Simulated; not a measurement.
# AlSF (singlet): SPW92, PBE, r2SCAN, PBE0, B3LYP, wB97M-V over vertical spin and charge gaps and displaced geometries, cc-pVDZ

Aim: run AlSF (singlet) with these functionals over vertical spin and charge gaps and displaced geometries, and hold them against the top wave-function level at the same points.

Program: an electronic-structure code, Gaussian basis. Level of theory: cc-pVDZ, all electrons in the functionals. These are calculated values, not measurements.

The runs, in order: SPW92, PBE, r2SCAN, PBE0, B3LYP, wB97M-V, at charge 0, singlet; charge 0, triplet; charge 1, doublet; displaced geometry v1; displaced geometry v2 (not every functional at every point).

23 further runs of the same task are left out: 6 for a known fault of the program, 9 that didn't finish, 8 set aside as unsound or not needed.

## (1) The geometry

The geometry is a PBE0/def2-TZVP stationary point (not a proven minimum).

3 atoms, charge 0, spin multiplicity 1.

Atoms are counted from 1 here; the program's logs count them from 0.

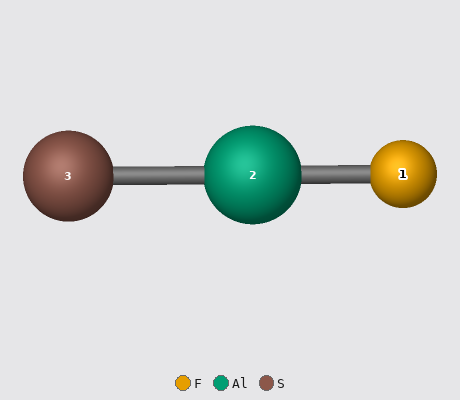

The structure; fluorine amber, aluminium teal, sulfur brown; atoms are numbered from 1 in the order of the file.

As a file:

```
F     0.00000    0.00000   -1.75257
Al    0.00000    0.00000   -0.12177
S     0.00000    0.00000    1.87433
```

No dispersion term is added; wB97M-V holds VV10 nonlocal correlation. B3LYP takes the VWN-RPA correlation.

The geometry shown and the zero of energy belong to the point charge 0, singlet. The yardstick, RCCSDT(Q), and other wave-function levels (R restricted, U unrestricted, valence and pair active spaces) come from earlier runs.

## (2) SPW92, charge 0, singlet

in.yaml

```yaml
crystal:
  periodic: [false, false, false]
  atoms:
    - {symbol: F, position_ang: [0.000000, 0.000000, -1.752567]}
    - {symbol: Al, position_ang: [0.000000, 0.000000, -0.121767]}
    - {symbol: S, position_ang: [0.000000, 0.000000, 1.874333]}
basis:
  gaussian: {orbitals: cc-pVDZ}
hamiltonian: {xc: {name: SPW92}}
```

Launch:

```console
$ dft run in.yaml --threads 1 --pin off --events-out ev --progress --plain --max-ram 2393MiB
```

The log of the run, cut to the lines that bear on the results:

```text
Functional definition: SPW92
  name "SPW92"
  cite "Dirac, Proc. Camb. Phil. Soc. 26, 376 (1930) doi:10.1017/S0305004100016108"
  cite "Slater, Phys. Rev. 81, 385 (1951) doi:10.1103/PhysRev.81.385"
  cite "Perdew & Wang, Phys. Rev. B 45, 13244 (1992) doi:10.1103/PhysRevB.45.13244"
[...]
501 factors; integrals over basis functions are off by at most 6.7e-4 eV
[...]
mean field -20068.15046559 eV, -737.4909269295 hartree, gradient 9.7e-6 eV, S^2 0.000000; 0 other end points of the search recorded, 0 dependent functions left out
reference -20068.15049727 eV, -737.4909280938 hartree; 19, 19 occupied and 31, 31 virtual orbitals, 501 factors
Total energy: -20068.15049727 eV, -737.4909280938 hartree
```

Wall time 0.57 s (1 thread of Arm Neoverse V1, shared host).

## (3) SPW92, charge 0, triplet

in.yaml, as its differences from that of step 2:

```diff
@@ -8,2 +8,3 @@
   gaussian: {orbitals: cc-pVDZ}
+magnetization: {spin_polarized: true, initial_magnetization: 2}
 hamiltonian: {xc: {name: SPW92}}
```

Same command.

The log of the run, cut to the lines that bear on the results:

```text
Functional definition: SPW92
  name "SPW92"
  cite "Dirac, Proc. Camb. Phil. Soc. 26, 376 (1930) doi:10.1017/S0305004100016108"
  cite "Slater, Phys. Rev. 81, 385 (1951) doi:10.1103/PhysRev.81.385"
  cite "Perdew & Wang, Phys. Rev. B 45, 13244 (1992) doi:10.1103/PhysRevB.45.13244"
[...]
501 factors; integrals over basis functions are off by at most 6.7e-4 eV
[...]
mean field -20064.95347435 eV, -737.3734396684 hartree, gradient 1.8e-5 eV, S^2 2.001726; 2 other end points of the search recorded, 0 dependent functions left out
reference -20064.95350464 eV, -737.3734407816 hartree; 20, 18 occupied and 30, 32 virtual orbitals, 501 factors
Total energy: -20064.95350464 eV, -737.3734407816 hartree
```

Wall time 1.3 s (1 thread of Arm Neoverse V1, shared host).

From the report: ⟨S²⟩ of the determinant 2.002 (pure triplet: 2.00).

From charge 0, singlet: +308.5 kJ/mol.

## (4) SPW92, displaced geometry v1

in.yaml

```yaml
crystal:
  periodic: [false, false, false]
  atoms:
    - {symbol: F, position_ang: [-0.015433, -0.009008, -1.730927]}
    - {symbol: Al, position_ang: [-0.016266, -0.025151, -0.111280]}
    - {symbol: S, position_ang: [0.031698, 0.034159, 1.842207]}
basis:
  gaussian: {orbitals: cc-pVDZ}
hamiltonian: {xc: {name: SPW92}}
```

Launched as before.

The log of the run, cut to the lines that bear on the results:

```text
Functional definition: SPW92
  name "SPW92"
  cite "Dirac, Proc. Camb. Phil. Soc. 26, 376 (1930) doi:10.1017/S0305004100016108"
  cite "Slater, Phys. Rev. 81, 385 (1951) doi:10.1103/PhysRev.81.385"
  cite "Perdew & Wang, Phys. Rev. B 45, 13244 (1992) doi:10.1103/PhysRevB.45.13244"
[...]
501 factors; integrals over basis functions are off by at most 6.5e-4 eV
[...]
mean field -20068.08176500 eV, -737.4884022293 hartree, gradient 3.7e-5 eV, S^2 0.000000; 0 other end points of the search recorded, 0 dependent functions left out
reference -20068.08179682 eV, -737.4884033988 hartree; 19, 19 occupied and 31, 31 virtual orbitals, 501 factors
Total energy: -20068.08179682 eV, -737.4884033988 hartree
```

It took 0.57 s on 1 thread of Arm Neoverse V1, shared host.

From charge 0, singlet: +6.6 kJ/mol.

## (5) PBE, charge 0, singlet

in.yaml

```yaml
crystal:
  periodic: [false, false, false]
  atoms:
    - {symbol: F, position_ang: [0.000000, 0.000000, -1.752567]}
    - {symbol: Al, position_ang: [0.000000, 0.000000, -0.121767]}
    - {symbol: S, position_ang: [0.000000, 0.000000, 1.874333]}
basis:
  gaussian: {orbitals: cc-pVDZ}
hamiltonian: {xc: {name: PBE}}
output: {orbitals: {seedname: orbitals}}
```

Same command.

The log of the run, cut to the lines that bear on the results:

```text
Functional definition: PBE
  name "PBE"
  cite "Perdew, Burke & Ernzerhof, Phys. Rev. Lett. 77, 3865 (1996) doi:10.1103/PhysRevLett.77.3865"
  parent pbe
[...]
501 factors; integrals over basis functions are off by at most 6.7e-4 eV
[...]
mean field -20140.48530837 eV, -740.1491833714 hartree, gradient 9.4e-6 eV, S^2 0.000000; 0 other end points of the search recorded, 0 dependent functions left out
reference -20140.48534196 eV, -740.1491846059 hartree; 19, 19 occupied and 31, 31 virtual orbitals, 501 factors
Total energy: -20140.48534196 eV, -740.1491846059 hartree
```

Wall time 0.84 s (1 thread of Arm Neoverse V1, shared host).

## (6) PBE, charge 0, triplet

in.yaml, as its differences from that of step 5:

```diff
@@ -8,2 +8,3 @@
   gaussian: {orbitals: cc-pVDZ}
+magnetization: {spin_polarized: true, initial_magnetization: 2}
 hamiltonian: {xc: {name: PBE}}
```

Launched as before.

The log of the run, cut to the lines that bear on the results:

```text
Functional definition: PBE
  name "PBE"
  cite "Perdew, Burke & Ernzerhof, Phys. Rev. Lett. 77, 3865 (1996) doi:10.1103/PhysRevLett.77.3865"
  parent pbe
[...]
501 factors; integrals over basis functions are off by at most 6.7e-4 eV
[...]
mean field -20137.43148022 eV, -740.0369572569 hartree, gradient 2.1e-5 eV, S^2 2.004078; 1 other end points of the search recorded, 0 dependent functions left out
reference -20137.43151419 eV, -740.0369585053 hartree; 20, 18 occupied and 30, 32 virtual orbitals, 501 factors
Total energy: -20137.43151419 eV, -740.0369585053 hartree
```

Run time: 2.3 s. Hardware: 1 thread of Arm Neoverse V1, shared host.

From the report: ⟨S²⟩ of the determinant 2.004 (pure triplet: 2.00).

From charge 0, singlet: +294.6 kJ/mol.

## (7) PBE, charge 1, doublet

in.yaml, as its differences from that of step 6:

```diff
@@ -8,3 +8,4 @@
   gaussian: {orbitals: cc-pVDZ}
-magnetization: {spin_polarized: true, initial_magnetization: 2}
+total_charge: 1
+magnetization: {spin_polarized: true, initial_magnetization: 1}
 hamiltonian: {xc: {name: PBE}}
```

The command is unchanged.

The log of the run, cut to the lines that bear on the results:

```text
Functional definition: PBE
  name "PBE"
  cite "Perdew, Burke & Ernzerhof, Phys. Rev. Lett. 77, 3865 (1996) doi:10.1103/PhysRevLett.77.3865"
  parent pbe
[...]
501 factors; integrals over basis functions are off by at most 6.7e-4 eV
[...]
mean field -20130.67171919 eV, -739.7885406210 hartree, gradient 8.2e-5 eV, S^2 0.752606; 1 other end points of the search recorded, 0 dependent functions left out
reference -20130.67175603 eV, -739.7885419748 hartree; 19, 18 occupied and 31, 32 virtual orbitals, 501 factors
Total energy: -20130.67175603 eV, -739.7885419748 hartree
```

It took 2 s on 1 thread of Arm Neoverse V1, shared host.

From the report: ⟨S²⟩ of the determinant 0.753 (pure doublet: 0.75).

From charge 0, singlet: +946.9 kJ/mol.

## (8) PBE, displaced geometry v1

in.yaml

```yaml
crystal:
  periodic: [false, false, false]
  atoms:
    - {symbol: F, position_ang: [-0.015433, -0.009008, -1.730927]}
    - {symbol: Al, position_ang: [-0.016266, -0.025151, -0.111280]}
    - {symbol: S, position_ang: [0.031698, 0.034159, 1.842207]}
basis:
  gaussian: {orbitals: cc-pVDZ}
hamiltonian: {xc: {name: PBE}}
output: {orbitals: {seedname: orbitals}}
```

Same command.

The log of the run, cut to the lines that bear on the results:

```text
Functional definition: PBE
  name "PBE"
  cite "Perdew, Burke & Ernzerhof, Phys. Rev. Lett. 77, 3865 (1996) doi:10.1103/PhysRevLett.77.3865"
  parent pbe
[...]
501 factors; integrals over basis functions are off by at most 6.5e-4 eV
[...]
mean field -20140.39501687 eV, -740.1458652198 hartree, gradient 3.5e-5 eV, S^2 0.000000; 0 other end points of the search recorded, 0 dependent functions left out
reference -20140.39505060 eV, -740.1458664596 hartree; 19, 19 occupied and 31, 31 virtual orbitals, 501 factors
Total energy: -20140.39505060 eV, -740.1458664596 hartree
```

Run time: 0.87 s. Hardware: 1 thread of Arm Neoverse V1, shared host.

From charge 0, singlet: +8.7 kJ/mol.

## (9) PBE, displaced geometry v2

in.yaml

```yaml
crystal:
  periodic: [false, false, false]
  atoms:
    - {symbol: F, position_ang: [0.084376, 0.005225, -1.757569]}
    - {symbol: Al, position_ang: [-0.080498, 0.013599, -0.115175]}
    - {symbol: S, position_ang: [-0.003878, -0.018825, 1.872744]}
basis:
  gaussian: {orbitals: cc-pVDZ}
hamiltonian: {xc: {name: PBE}}
output: {orbitals: {seedname: orbitals}}
```

Same command.

The log of the run, cut to the lines that bear on the results:

```text
Functional definition: PBE
  name "PBE"
  cite "Perdew, Burke & Ernzerhof, Phys. Rev. Lett. 77, 3865 (1996) doi:10.1103/PhysRevLett.77.3865"
  parent pbe
[...]
501 factors; integrals over basis functions are off by at most 6.6e-4 eV
[...]
mean field -20140.49589519 eV, -740.1495724296 hartree, gradient 7.2e-5 eV, S^2 0.000000; 0 other end points of the search recorded, 0 dependent functions left out
reference -20140.49592868 eV, -740.1495736605 hartree; 19, 19 occupied and 31, 31 virtual orbitals, 501 factors
Total energy: -20140.49592868 eV, -740.1495736605 hartree
```

It took 0.84 s on 1 thread of Arm Neoverse V1, shared host.

From charge 0, singlet: -1.0 kJ/mol.

## (10) r2SCAN, charge 0, singlet

in.yaml

```yaml
crystal:
  periodic: [false, false, false]
  atoms:
    - {symbol: F, position_ang: [0.000000, 0.000000, -1.752567]}
    - {symbol: Al, position_ang: [0.000000, 0.000000, -0.121767]}
    - {symbol: S, position_ang: [0.000000, 0.000000, 1.874333]}
basis:
  gaussian: {orbitals: cc-pVDZ}
hamiltonian: {xc: {name: r2SCAN}}
output: {forces: true}
```

Same command.

The log of the run, cut to the lines that bear on the results:

```text
Functional definition: r2SCAN
  name "r2SCAN"
  cite "Furness, Kaplan, Ning, Perdew & Sun, J. Phys. Chem. Lett. 11, 8208 (2020) doi:10.1021/acs.jpclett.0c02405"
  cite "Furness, Kaplan, Ning, Perdew & Sun, J. Phys. Chem. Lett. 11, 9248 (2020) doi:10.1021/acs.jpclett.0c03077"
  parent r2scan
[...]
501 factors; integrals over basis functions are off by at most 6.7e-4 eV
[...]
reference -20148.88954728 eV, -740.4580334548 hartree; 19, 19 occupied and 31, 31 virtual orbitals, 501 factors
Total energy: -20148.88954728 eV, -740.4580334548 hartree
Atom 0 at     0.000000     0.000000    -1.752567 Å, force     0.000000     0.000000    -1.529438 eV/Å
Atom 1 at     0.000000     0.000000    -0.121767 Å, force     0.000000    -0.000000     0.943232 eV/Å
Atom 2 at     0.000000     0.000000     1.874333 Å, force    -0.000000    -0.000000     0.586206 eV/Å
Dipole moment:    -0.000000     0.000000    -0.460016 e Å
```

It took 2.3 s on 1 thread of Arm Neoverse V1, shared host.

## (11) r2SCAN, charge 0, triplet

in.yaml, as its differences from that of step 10:

```diff
@@ -8,3 +8,3 @@
   gaussian: {orbitals: cc-pVDZ}
+magnetization: {spin_polarized: true, initial_magnetization: 2}
 hamiltonian: {xc: {name: r2SCAN}}
-output: {forces: true}
```

The command is unchanged.

The log of the run, cut to the lines that bear on the results:

```text
Functional definition: r2SCAN
  name "r2SCAN"
  cite "Furness, Kaplan, Ning, Perdew & Sun, J. Phys. Chem. Lett. 11, 8208 (2020) doi:10.1021/acs.jpclett.0c02405"
  cite "Furness, Kaplan, Ning, Perdew & Sun, J. Phys. Chem. Lett. 11, 9248 (2020) doi:10.1021/acs.jpclett.0c03077"
  parent r2scan
[...]
501 factors; integrals over basis functions are off by at most 6.7e-4 eV
[...]
mean field -20145.81484327 eV, -740.3450401666 hartree, gradient 7.1e-6 eV, S^2 2.007998; 2 other end points of the search recorded, 0 dependent functions left out
reference -20145.81485608 eV, -740.3450406371 hartree; 20, 18 occupied and 30, 32 virtual orbitals, 501 factors
Total energy: -20145.81485608 eV, -740.3450406371 hartree
```

It took 5.5 s on 1 thread of Arm Neoverse V1, shared host.

From the report: ⟨S²⟩ of the determinant 2.008 (pure triplet: 2.00).

From charge 0, singlet: +296.7 kJ/mol.

## (12) r2SCAN, charge 1, doublet

in.yaml, as its differences from that of step 11:

```diff
@@ -8,3 +8,4 @@
   gaussian: {orbitals: cc-pVDZ}
-magnetization: {spin_polarized: true, initial_magnetization: 2}
+total_charge: 1
+magnetization: {spin_polarized: true, initial_magnetization: 1}
 hamiltonian: {xc: {name: r2SCAN}}
```

Launched as before.

The log of the run, cut to the lines that bear on the results:

```text
Functional definition: r2SCAN
  name "r2SCAN"
  cite "Furness, Kaplan, Ning, Perdew & Sun, J. Phys. Chem. Lett. 11, 8208 (2020) doi:10.1021/acs.jpclett.0c02405"
  cite "Furness, Kaplan, Ning, Perdew & Sun, J. Phys. Chem. Lett. 11, 9248 (2020) doi:10.1021/acs.jpclett.0c03077"
  parent r2scan
[...]
501 factors; integrals over basis functions are off by at most 6.7e-4 eV
[...]
mean field -20139.05593408 eV, -740.0966548352 hartree, gradient 4.5e-5 eV, S^2 0.754782; 3 other end points of the search recorded, 0 dependent functions left out
reference -20139.05594853 eV, -740.0966553661 hartree; 19, 18 occupied and 31, 32 virtual orbitals, 501 factors
Total energy: -20139.05594853 eV, -740.0966553661 hartree
```

Wall time 5 s (1 thread of Arm Neoverse V1, shared host).

From the report: ⟨S²⟩ of the determinant 0.755 (pure doublet: 0.75).

From charge 0, singlet: +948.8 kJ/mol.

## (13) r2SCAN, displaced geometry v1

in.yaml

```yaml
crystal:
  periodic: [false, false, false]
  atoms:
    - {symbol: F, position_ang: [-0.015433, -0.009008, -1.730927]}
    - {symbol: Al, position_ang: [-0.016266, -0.025151, -0.111280]}
    - {symbol: S, position_ang: [0.031698, 0.034159, 1.842207]}
basis:
  gaussian: {orbitals: cc-pVDZ}
hamiltonian: {xc: {name: r2SCAN}}
output: {forces: true}
```

Same command.

The log of the run, cut to the lines that bear on the results:

```text
Functional definition: r2SCAN
  name "r2SCAN"
  cite "Furness, Kaplan, Ning, Perdew & Sun, J. Phys. Chem. Lett. 11, 8208 (2020) doi:10.1021/acs.jpclett.0c02405"
  cite "Furness, Kaplan, Ning, Perdew & Sun, J. Phys. Chem. Lett. 11, 9248 (2020) doi:10.1021/acs.jpclett.0c03077"
  parent r2scan
[...]
501 factors; integrals over basis functions are off by at most 6.5e-4 eV
[...]
reference -20148.81980919 eV, -740.4554706270 hartree; 19, 19 occupied and 31, 31 virtual orbitals, 501 factors
Total energy: -20148.81980919 eV, -740.4554706270 hartree
Atom 0 at    -0.015433    -0.009008    -1.730927 Å, force    -0.024912    -0.022162    -1.960262 eV/Å
Atom 1 at    -0.016266    -0.025151    -0.111280 Å, force     0.001932     0.001745     0.149061 eV/Å
Atom 2 at     0.031698     0.034159     1.842207 Å, force     0.022980     0.020417     1.811200 eV/Å
Dipole moment:    -0.025024    -0.036182    -0.446021 e Å
```

Run time: 2.3 s. Hardware: 1 thread of Arm Neoverse V1, shared host.

From charge 0, singlet: +6.7 kJ/mol.

## (14) r2SCAN, displaced geometry v2

in.yaml

```yaml
crystal:
  periodic: [false, false, false]
  atoms:
    - {symbol: F, position_ang: [0.084376, 0.005225, -1.757569]}
    - {symbol: Al, position_ang: [-0.080498, 0.013599, -0.115175]}
    - {symbol: S, position_ang: [-0.003878, -0.018825, 1.872744]}
basis:
  gaussian: {orbitals: cc-pVDZ}
hamiltonian: {xc: {name: r2SCAN}}
output: {forces: true}
```

The command is unchanged.

The log of the run, cut to the lines that bear on the results:

```text
Functional definition: r2SCAN
  name "r2SCAN"
  cite "Furness, Kaplan, Ning, Perdew & Sun, J. Phys. Chem. Lett. 11, 8208 (2020) doi:10.1021/acs.jpclett.0c02405"
  cite "Furness, Kaplan, Ning, Perdew & Sun, J. Phys. Chem. Lett. 11, 9248 (2020) doi:10.1021/acs.jpclett.0c03077"
  parent r2scan
[...]
501 factors; integrals over basis functions are off by at most 6.6e-4 eV
[...]
reference -20148.89265179 eV, -740.4581475434 hartree; 19, 19 occupied and 31, 31 virtual orbitals, 501 factors
Total energy: -20148.89265179 eV, -740.4581475434 hartree
Atom 0 at     0.084376     0.005225    -1.757569 Å, force    -0.051726     0.016667    -0.838532 eV/Å
Atom 1 at    -0.080498     0.013599    -0.115175 Å, force     0.133968    -0.021259     0.059184 eV/Å
Atom 2 at    -0.003878    -0.018825     1.872744 Å, force    -0.082243     0.004591     0.779348 eV/Å
Dipole moment:    -0.095532     0.019330    -0.444340 e Å
```

It took 2.3 s on 1 thread of Arm Neoverse V1, shared host.

From charge 0, singlet: -0.3 kJ/mol.

## (15) PBE0, charge 0, singlet

in.yaml

```yaml
crystal:
  periodic: [false, false, false]
  atoms:
    - {symbol: F, position_ang: [0.000000, 0.000000, -1.752567]}
    - {symbol: Al, position_ang: [0.000000, 0.000000, -0.121767]}
    - {symbol: S, position_ang: [0.000000, 0.000000, 1.874333]}
basis:
  gaussian: {orbitals: cc-pVDZ}
hamiltonian: {xc: {name: PBE0}}
output: {forces: true, orbitals: {seedname: orbitals}}
```

Same command.

The log of the run, cut to the lines that bear on the results:

```text
Functional definition: PBE0
  name "PBE0"
  cite "Adamo & Barone, J. Chem. Phys. 110, 6158 (1999) doi:10.1063/1.478522"
  cite "Perdew, Burke & Ernzerhof, Phys. Rev. Lett. 77, 3865 (1996) doi:10.1103/PhysRevLett.77.3865"
  parent pbe
[...]
501 factors; integrals over basis functions are off by at most 6.7e-4 eV
[...]
reference -20141.93240037 eV, -740.2023630213 hartree; 19, 19 occupied and 31, 31 virtual orbitals, 501 factors
Total energy: -20141.93240037 eV, -740.2023630213 hartree
Atom 0 at     0.000000     0.000000    -1.752567 Å, force    -0.000000    -0.000000    -1.500550 eV/Å
Atom 1 at     0.000000     0.000000    -0.121767 Å, force    -0.000000     0.000000     0.973454 eV/Å
Atom 2 at     0.000000     0.000000     1.874333 Å, force     0.000000     0.000000     0.527096 eV/Å
Dipole moment:    -0.000000     0.000000    -0.451799 e Å
```

Run time: 1.4 s. Hardware: 1 thread of Arm Neoverse V1, shared host.

## (16) PBE0, charge 0, triplet

in.yaml, as its differences from that of step 15:

```diff
@@ -8,3 +8,4 @@
   gaussian: {orbitals: cc-pVDZ}
+magnetization: {spin_polarized: true, initial_magnetization: 2}
 hamiltonian: {xc: {name: PBE0}}
-output: {forces: true, orbitals: {seedname: orbitals}}
+output: {orbitals: {seedname: orbitals}}
```

Launched as before.

The log of the run, cut to the lines that bear on the results:

```text
Functional definition: PBE0
  name "PBE0"
  cite "Adamo & Barone, J. Chem. Phys. 110, 6158 (1999) doi:10.1063/1.478522"
  cite "Perdew, Burke & Ernzerhof, Phys. Rev. Lett. 77, 3865 (1996) doi:10.1103/PhysRevLett.77.3865"
  parent pbe
[...]
501 factors; integrals over basis functions are off by at most 6.7e-4 eV
[...]
mean field -20138.93114088 eV, -740.0920687697 hartree, gradient 4.1e-5 eV, S^2 2.004941; 1 other end points of the search recorded, 0 dependent functions left out
reference -20138.93116690 eV, -740.0920697258 hartree; 20, 18 occupied and 30, 32 virtual orbitals, 501 factors
Total energy: -20138.93116690 eV, -740.0920697258 hartree
```

Wall time 2.2 s (1 thread of Arm Neoverse V1, shared host).

From the report: ⟨S²⟩ of the determinant 2.005 (pure triplet: 2.00).

From charge 0, singlet: +289.6 kJ/mol.

## (17) PBE0, charge 1, doublet

in.yaml, as its differences from that of step 16:

```diff
@@ -8,3 +8,4 @@
   gaussian: {orbitals: cc-pVDZ}
-magnetization: {spin_polarized: true, initial_magnetization: 2}
+total_charge: 1
+magnetization: {spin_polarized: true, initial_magnetization: 1}
 hamiltonian: {xc: {name: PBE0}}
```

Launched as before.

The log of the run, cut to the lines that bear on the results:

```text
Functional definition: PBE0
  name "PBE0"
  cite "Adamo & Barone, J. Chem. Phys. 110, 6158 (1999) doi:10.1063/1.478522"
  cite "Perdew, Burke & Ernzerhof, Phys. Rev. Lett. 77, 3865 (1996) doi:10.1103/PhysRevLett.77.3865"
  parent pbe
[...]
501 factors; integrals over basis functions are off by at most 6.7e-4 eV
[...]
mean field -20132.15189295 eV, -739.8429360032 hartree, gradient 2.8e-5 eV, S^2 0.753367; 0 other end points of the search recorded, 0 dependent functions left out
reference -20132.15192061 eV, -739.8429370196 hartree; 19, 18 occupied and 31, 32 virtual orbitals, 501 factors
Total energy: -20132.15192061 eV, -739.8429370196 hartree
```

It took 2 s on 1 thread of Arm Neoverse V1, shared host.

From the report: ⟨S²⟩ of the determinant 0.753 (pure doublet: 0.75).

From charge 0, singlet: +943.7 kJ/mol.

(Continued in part 2 of 2.)
